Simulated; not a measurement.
# λ, α²F and ρ(T) of TePt (R-3m), part 2 of 3

Aim: how strongly do electrons couple to phonons in TePt (R-3m), and what resistivity does that give?

DFT PBEsol, scalar-relativistic, plane waves, PAW; PAW set soft_1.

So far. Step 2 (Relaxing cell and atoms): The largest force is now 0.0042 eV/Å and the largest stress component 0.025 GPa. Step 3 (Tight relaxation): The largest force is now 5.9e-4 eV/Å and the largest stress component 0.0039 GPa, small enough for phonons. The relaxed cell has a = 3.961, c = 19.883 Å (conventional setting).

### Step 4. Resistivity: q 3×3×3, k 6×6×6, scattering 12×12×12

Phonons, couplings and the Boltzmann equation in one run.

The input, input.yaml:

```yaml
crystal:
  lattice:
    - [1.9803757045, 1.1433704461, 6.6277701663]
    - [-1.9803757045, 1.1433704461, 6.6277701663]
    - [0.0, -2.2867408921, 6.6277701663]
  atoms:
    - { symbol: Te, position: [0.5983677833, 0.5983677833, 0.5983677833] }
    - { symbol: Te, position: [0.4016322167, 0.4016322167, 0.4016322167] }
    - { symbol: Pt, position: [0.8699280135, 0.8699280135, 0.8699280135] }
    - { symbol: Pt, position: [0.1300719865, 0.1300719865, 0.1300719865] }
kpoints:
  mp_grid: { grid: [6, 6, 6] }
hamiltonian:
  xc: pbesol
  pseudopotentials: { kind: paw, paw: { folder: soft_1 }, xc_functional: pbe }
scf:
  occupations: { method: methfessel_paxton, width: 0.2 }
output:
  eigenvalues: true
phonons:
  method: dfpt
  qmesh: [3, 3, 3]
  temperatures: { t_max: 1000, t_step: 50 }
  qpath:
    path:
      - [[0.0, 0.0, 0.0], [0.5, 0.5, 0.5]]
      - [[0.5, 0.0, 0.0], [0.0, 0.0, 0.0]]
    npoints: 6
  electrical_resistivity:
    mesh: [12, 12, 12]
    temperatures: [20.0, 50.0, 80.0, 100.0, 150.0, 200.0, 273.0, 300.0, 400.0, 500.0, 600.0, 800.0]
  superconductivity: { mesh: [12, 12, 12] }
```

The run is started by

```console
$ dft run input.yaml --threads 16 --pin off --max-ram 92160MiB --backend cuda --events-out ev --progress --plain --runs-dir out --max-vram 78GiB
```

Numbers of over 12 decimals in the logs are rounded to 6 here.

The log of the run:

```text
Warning: phonons: the dynamical matrix that this run interpolates holds no multipole term above the dipole-dipole one, and a site of this crystal is no centre of inversion, so its interpolated transverse optical and acoustic branches and sound speeds can stay off near Gamma, and the density of states and the thermodynamics with them. What a run solves at a wave vector of phonons.qpoints, Gamma apart, where the deck admits one, is free of this, and under fd what a larger phonons.supercell samples
[...]
Crystal: 4 atoms, lattice volume = 90.044 Å³
Basis set: ecut = 420 eV, 1763 PW (Γ), exchange–correlation on 96×96×96 points (8 copies of the dense FFT grid, shifted against one another)
Bands: 41, of which v1, the nominal top of the filled ones, is band 34 counted from 1 (33 counted from 0)
Symmetry: 12 space group operations
k-points: 32 of 216
[...]
SCF iter   1: F=—  HF=-38576.781665 eV  |F-HF|=—  |Δ(HF+E_count)|=         —  Δρ=7.94e-2  dr2=7.71e0  ethr=3.10e-3  ⟨swp⟩=8.2  Hψ=5946  notcnv=0
[...]
SCF iter   2: F=—  HF=-38575.625690 eV  |F-HF|=—  |Δ(HF+E_count)|=    1.16e0  S|Δr|=    0.00e0  Δρ=3.79e-2  dr2=1.82e0  ethr=3.10e-3  ⟨swp⟩=2.0  Hψ=2053  notcnv=0  defer=64
[...]
SCF iter  13: F=-38575.320437 eV  HF=-38575.320437 eV  |F-HF|=0.00e0  |Δ(HF+E_count)|=    0.00e0  S|Δr|=    0.00e0  Δρ=2.87e-8  dr2=9.45e-13  ethr=1.00e-12  ⟨swp⟩=12.9  Hψ=6472  notcnv=0
SCF 1 converged in 13 iterations: F = -38575.320437 eV  dr2 = 9.45e-13
[...]
SCF iter   1: F=—  HF=-38575.319912 eV  |F-HF|=—  |Δ(HF+E_count)|=         —  Δρ=7.67e-7  dr2=3.32e-10  ethr=1.85e-7  ⟨swp⟩=3.2  Hψ=8972  notcnv=0
eigensolver tolerance schedule: the retry pair's looser diagonalisation over-reported the residual by 379664.17 of it (diagonalisation noise at an unbounded share of the residual, at the tolerance the schedule requests for it); recorded, not acted on — ethr = c·dr2/N_el stays at c = 1.0e-1
[...]
SCF iter   2: F=—  HF=-38575.320437 eV  |F-HF|=—  |Δ(HF+E_count)|=   5.25e-4  S|Δr|=    0.00e0  Δρ=9.05e-7  dr2=6.18e-10  ethr=1.00e-12  ⟨swp⟩=4.0  Hψ=3980  notcnv=0
[...]
SCF 2 converged in 7 iterations: F = -38575.320437 eV  dr2 = 4.72e-12
[...]
SCF 3 converged in 13 iterations: F = -38575.320437 eV  dr2 = 9.52e-13
[...]
SCF converged after 13 iterations
[...]
Hall coefficient in a weak field at 50 K (a third of the trace): 1.571e-10 m³/C (how far it moves between the two finest meshes is not known); by each state's relaxation time: 1.584e-10 m³/C; by a constant relaxation time: 1.464e-10 m³/C
  mean free path at 80 K (of a tensor a third of its trace): 46.7 nm by what each carries, 42.5 by the Fermi surface alone
[...]
the resistivity times a path that all electrons share, by the Fermi surface of the deck's mesh alone (a third of the trace): 1.151e-15 Ω·m²
  not converged in the mesh (λ; λ_tr; the resistivity at 20 K by 16.96 %; the resistivity at 50 K by 18.70 %; the resistivity at 80 K by 18.57 %; the resistivity at 100 K by 18.40 %; the resistivity at 150 K by 18.14 %; the resistivity at 200 K by 18.02 %; the resistivity at 273 K by 17.96 %; the resistivity at 300 K by 17.95 %; the resistivity at 400 K by 17.97 %; the resistivity at 500 K by 18.03 %; the resistivity [...]
  vibrations of 27 cells: unjudged by the run; compare a larger repeat
  the changes of the potential over all sites missed a rigid shift's by 0.00 % (the site terms' by 0.05 %)
  at the force constants' own smearing the fine mesh and the k-points of their solves give squared frequencies that differ by 18.8 % of the larger at the most, at (0.3333, 0.3333, 0.3333)
--- Superconductivity: potentials and phonons of a 3×3×3 supercell ---
           mesh         λ    ħω_log (meV)  μ* declared at (meV)
       12×12×12    0.4399           9.299               12.360
          6×6×6    0.4199           9.301               12.342
          3×3×3    0.4338           9.037               11.782
  λ by the species' shares of the modes' patterns: Te 0.2032, Pt 0.2368
  with the Fermi level up to 22.8 meV (the hardest mode) off, states and modes as they are: density of states 0.9220 to 0.9419 /eV of one spin and cell, λ 0.4367 to 0.4442
  transition temperature on the deck's mesh (K), isotropic and anisotropic, restricted to the Fermi surface (FSR) and over the full bandwidth (FBW), and the last with the density of states resolved in a narrower window:
        μ*   McMillan   Allen–Dynes      iso. FSR      iso. FBW    aniso. FSR    aniso. FBW  narrow window
      0.08      1.072         1.095         0.960         0.960         0.981         0.981          0.981
      0.10      0.748         0.762         0.647         0.647         0.666         0.666          0.666
      0.12      0.489         0.498         0.411         0.411         0.427         0.427          0.427
      0.13      0.384         0.391         0.319         0.319         0.334         0.334          0.334
      0.14      0.295         0.299         0.243         0.243         0.256         0.256          0.256
      0.16      0.159         0.161         0.130         0.131         0.140         0.140          0.140
      0.20      0.028         0.028    none_found    none_found    none_found    none_found     none_found
  none_found: no transition down to 0.1 K
  isotope coefficients −∂ln Tc/∂ln M under μ* = 0.13, the force constants as they are, of the isotropic transitions restricted to the Fermi surface and over the full bandwidth: Te 0.108 and 0.108, Pt 0.170 and 0.170
  gaps at the Fermi level over the full bandwidth under μ* = 0.1, 0.166 K: 0.056 to 0.122 meV
[...]
not converged in the mesh (λ, the transition temperature): between neighbouring meshes, the two finest first, λ moves by 4.56 % and 3.32 % and the anisotropic transition temperature over the full bandwidth at μ* = 0.13 by 25.57 % and 39.50 %; converged means that the two finest part by at most 2.00 % and 5.00 %
  vibrations of 27 cells: unjudged by the run; compare a larger repeat
[...]
```

The job ended after 72 s (1 × NVIDIA GB200 with 16 threads of Arm Neoverse V2, shared host; peak memory 6.8 GiB).

Reading the cycles: dr2 is the Hartree energy of the density residual (eV), the measure of convergence; HF is the Harris–Foulkes estimate of the energy, which meets the free energy F at convergence.

Numbers from this step:

```
zero point energy                                                              : 0.09077 eV/cell
share of imaginary modes in the plain interpolation between solved wavevectors : 0
highest frequency, solved or plainly interpolated                              : 183.4 cm⁻¹
Debye temperature (second moment)                                              : 244 K
resistivity at 300 K                                                           : 13.4 μΩ cm, mean of the axes
coupling constant λ                                                            : 0.4399
density of states at the Fermi level                                           : 0.931 states/eV a spin and cell
log mean phonon energy ħω_log                                                  : 9.299 meV
transport coupling constant λ_tr                                               : 0.4025, 0.4025, 0.4555 (xx, yy, zz)
Drude plasma energy                                                            : 6.715, 6.715, 5.266 eV (xx, yy, zz)
resistivity times mean free path                                               : 9.8, 9.8, 14.92 × 10⁻¹⁶ Ω m² (xx, yy, zz)
second-moment phonon energy ħω₂                                                : 12.36 meV
```

The Eliashberg function α²F has structure finer than the step of the table below, so its rows give means over 1 meV, whole bins alone (the curve runs from 0.089 to 22.8 meV). Peaks (meV: height): α²F 7.9: 0.282, 12.0: 0.314, 18.5: 0.284, 19.4: 0.355, 20.8: 0.364, 21.5: 0.281, 22.4: 0.448; α²F tr 7.9: 0.309, 11.9: 0.288, 18.5: 0.312, 19.4: 0.401, 20.8: 0.410, 21.3: 0.307, 22.6: 0.430.

Eliashberg function α²F against phonon energy; means over each step:

| phonon energy (meV) | α²F | α²F tr |
| --- | --- | --- |
| 1 | 4.9e-4 | 1.8e-4 |
| 2 | 0.00483 | 0.00247 |
| 3 | 0.0166 | 0.0107 |
| 4 | 0.0431 | 0.0301 |
| 5 | 0.0868 | 0.0678 |
| 6 | 0.140 | 0.128 |
| 7 | 0.189 | 0.196 |
| 8 | 0.169 | 0.179 |
| 9 | 0.121 | 0.137 |
| 10 | 0.0328 | 0.0393 |
| 11 | 0.0953 | 0.0745 |
| 12 | 0.249 | 0.226 |
| 13 | 0.0875 | 0.0908 |
| 14 | 0.121 | 0.0976 |
| 15 | 4.0e-4 | 2.8e-4 |
| 16 | 0 | 0 |
| 17 | 0 | 0 |
| 18 | 0.0842 | 0.0827 |
| 19 | 0.234 | 0.265 |
| 20 | 0.215 | 0.227 |
| 21 | 0.226 | 0.249 |
| 22 | 0.194 | 0.190 |

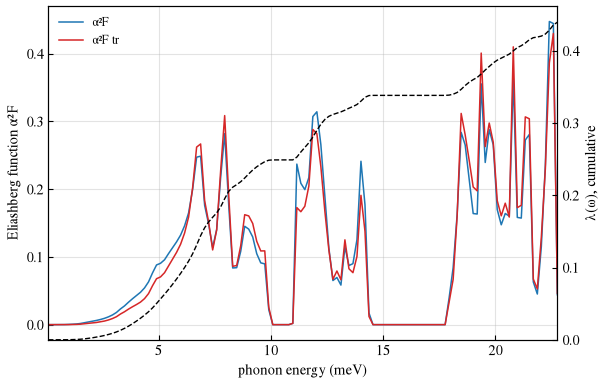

Eliashberg function α²F against phonon energy. The dashed line is the running λ.

By its own test the run is not converged in the mesh. λ = 0.440 and 13.4 μΩ cm at 300 K. The run's own test puts 18 % between its two finest meshes on the component of the resistivity at 300 K that moves most, so it is not converged.

### Step 5. Coupling and resistivity: q 3×3×3, k 9×9×9, scattering 12×12×12

The next rung changes the k mesh of the density and its response.

Edit input.yaml of step 4 so:

```diff
@@ -11,3 +11,3 @@
 kpoints:
-  mp_grid: { grid: [6, 6, 6] }
+  mp_grid: { grid: [9, 9, 9] }
 hamiltonian:
```

The mesh is denser.

The log of the run:

```text
[...]
Crystal: 4 atoms, lattice volume = 90.044 Å³
Basis set: ecut = 420 eV, 1763 PW (Γ), exchange–correlation on 96×96×96 points (8 copies of the dense FFT grid, shifted against one another)
Bands: 41, of which v1, the nominal top of the filled ones, is band 34 counted from 1 (33 counted from 0)
Symmetry: 12 space group operations
k-points: 85 of 729
[...]
0.13      0.393         0.400         0.328         0.328         0.342         0.342          0.342
      0.14      0.302         0.307         0.250         0.250         0.263         0.263          0.263
      0.16      0.164         0.166         0.135         0.135         0.145         0.145          0.145
      0.20      0.029         0.030    none_found    none_found    none_found    none_found     none_found
  none_found: no transition down to 0.1 K
[...]
vibrations of 27 cells: unjudged by the run; compare a larger repeat
[...]
[key lines of the parts left out:]
SCF converged after 12 iterations
```

The job ended after 85 s (1 × NVIDIA GB200 with 16 threads; peak memory 5.6 GiB; 9.8 min of CPU time).

This step gave:

```yaml
zero_point_energy: 0.09148 eV/cell
highest_frequency_solved_or_plainly_interpolated: 183.6 cm⁻¹
debye_temperature_second_moment: 246 K
resistivity_at_300_k: 13.48 μΩ cm, mean of the axes
coupling_constant_lambda: 0.4412
density_of_states_at_the_fermi_level: 0.9305 states/eV a spin and cell
log_mean_phonon_energy_omega_log: 9.354 meV
transport_coupling_constant_lambda_tr: 0.405, 0.405, 0.4583 (xx, yy, zz)
drude_plasma_energy: 6.716, 6.716, 5.267 eV (xx, yy, zz)
resistivity_times_mean_free_path: 9.799, 9.799, 14.92 × 10⁻¹⁶ Ω m² (xx, yy, zz)
second_moment_phonon_energy_omega: 12.38 meV
```

By its own test the run is not converged in the mesh. λ = 0.441 and 13.5 μΩ cm at 300 K, against 0.440 and 13.4 in the run with q 3×3×3, k 6×6×6, scattering 12×12×12 (+0.3 % and +0.6 %).

### Step 6. Resistivity: q 3×3×3, k 12×12×12, scattering 18×18×18

The next rung changes the k mesh of the density and its response; the scattering mesh, which samples the Fermi surface.

Edit input.yaml of step 5 so:

```diff
@@ -11,3 +11,3 @@
 kpoints:
-  mp_grid: { grid: [9, 9, 9] }
+  mp_grid: { grid: [12, 12, 12] }
 hamiltonian:
@@ -29,4 +29,4 @@
   electrical_resistivity:
-    mesh: [12, 12, 12]
+    mesh: [18, 18, 18]
     temperatures: [20.0, 50.0, 80.0, 100.0, 150.0, 200.0, 273.0, 300.0, 400.0, 500.0, 600.0, 800.0]
-  superconductivity: { mesh: [12, 12, 12] }
+  superconductivity: { mesh: [18, 18, 18] }
```

The log of the run:

```text
[...]
Crystal: 4 atoms, lattice volume = 90.044 Å³
Basis set: ecut = 420 eV, 1763 PW (Γ), exchange–correlation on 96×96×96 points (8 copies of the dense FFT grid, shifted against one another)
Bands: 41, of which v1, the nominal top of the filled ones, is band 34 counted from 1 (33 counted from 0)
Symmetry: 12 space group operations
k-points: 189 of 1728
[...]
0.13      0.396         0.403         0.330         0.330         0.345         0.345          0.345
      0.14      0.305         0.310         0.251         0.251         0.265         0.265          0.265
      0.16      0.165         0.168         0.136         0.136         0.146         0.146          0.146
      0.20      0.030         0.030    none_found    none_found    none_found    none_found     none_found
  none_found: no transition down to 0.1 K
[...]
vibrations of 27 cells: unjudged by the run; compare a larger repeat
[...]
[key lines of the parts left out:]
SCF converged after 12 iterations
```

Run time: 2.7 min. Hardware: 1 × NVIDIA GB200 with 16 threads; peak memory 6.2 GiB; 27 min of CPU time.

Numbers from this step:

```
zero point energy                                 : 0.09146 eV/cell
highest frequency, solved or plainly interpolated : 183.8 cm⁻¹
resistivity at 300 K                              : 13.44 μΩ cm, mean of the axes
coupling constant λ                               : 0.4415
density of states at the Fermi level              : 0.9379 states/eV a spin and cell
log mean phonon energy ħω_log                     : 9.383 meV
transport coupling constant λ_tr                  : 0.4051, 0.4051, 0.4588 (xx, yy, zz)
Drude plasma energy                               : 6.767, 6.767, 5.231 eV (xx, yy, zz)
resistivity times mean free path                  : 9.665, 9.665, 15.01 × 10⁻¹⁶ Ω m² (xx, yy, zz)
second-moment phonon energy ħω₂                   : 12.41 meV
```

By its own test the run is not converged in the mesh. λ = 0.442 and 13.4 μΩ cm at 300 K, against 0.441 and 13.5 in the run with q 3×3×3, k 9×9×9, scattering 12×12×12 (+0.1 % and -0.3 %).

### Step 7. Electron–phonon run: q 3×3×3, k 15×15×15, scattering 24×24×24

The next rung changes the k mesh of the density and its response; the scattering mesh, which samples the Fermi surface.

Edit input.yaml of step 6 so:

```diff
@@ -11,3 +11,3 @@
 kpoints:
-  mp_grid: { grid: [12, 12, 12] }
+  mp_grid: { grid: [15, 15, 15] }
 hamiltonian:
@@ -29,4 +29,4 @@
   electrical_resistivity:
-    mesh: [18, 18, 18]
+    mesh: [24, 24, 24]
     temperatures: [20.0, 50.0, 80.0, 100.0, 150.0, 200.0, 273.0, 300.0, 400.0, 500.0, 600.0, 800.0]
-  superconductivity: { mesh: [18, 18, 18] }
+  superconductivity: { mesh: [24, 24, 24] }
```

The log of the run:

```text
[...]
Crystal: 4 atoms, lattice volume = 90.044 Å³
Basis set: ecut = 420 eV, 1763 PW (Γ), exchange–correlation on 96×96×96 points (8 copies of the dense FFT grid, shifted against one another)
Bands: 41, of which v1, the nominal top of the filled ones, is band 34 counted from 1 (33 counted from 0)
Symmetry: 12 space group operations
k-points: 344 of 3375
[...]
0.20      0.026         0.027    none_found    none_found    none_found    none_found     none_found
  none_found: no transition down to 0.1 K
[...]
converged in the mesh: between neighbouring meshes, the two finest first, λ moves by 0.07 % and 4.54 % and the anisotropic transition temperature over the full bandwidth at μ* = 0.13 by 0.90 % and 25.94 %; converged means that the two finest part by at most 2.00 % and 5.00 %
  vibrations of 27 cells: unjudged by the run; compare a larger repeat
[...]
[key lines of the parts left out:]
SCF converged after 12 iterations
```

Wall time 5.9 min (1 × NVIDIA GB200 with 16 threads); peak memory 17 GiB; 72 min of CPU time.

Numbers from this step:

| Quantity | Value |
| --- | --- |
| zero point energy | 0.09137 eV/cell |
| highest frequency, solved or plainly interpolated | 183.5 cm⁻¹ |
| resistivity at 300 K | 13.36 μΩ cm, mean of the axes |
| coupling constant λ | 0.4378 |
| density of states at the Fermi level | 0.9271 states/eV a spin and cell |
| log mean phonon energy ħω_log | 9.364 meV |
| transport coupling constant λ_tr | 0.4021, 0.4021, 0.456 (xx, yy, zz) |
| Drude plasma energy | 6.785, 6.785, 5.231 eV (xx, yy, zz) |
| resistivity times mean free path | 9.684, 9.684, 15.05 × 10⁻¹⁶ Ω m² (xx, yy, zz) |
| second-moment phonon energy ħω₂ | 12.40 meV |

[end of part 2 of 3]

[Logs are printed without paths, hosts, clocks, repeated set-up lines and the standing remarks that a program may print on its own settings, such as how far it seeks lower states.]

[Hosts, paths, dates, database ids (printed as entryN), source tags and the programs' standing remarks are cut or masked in the printed files.]
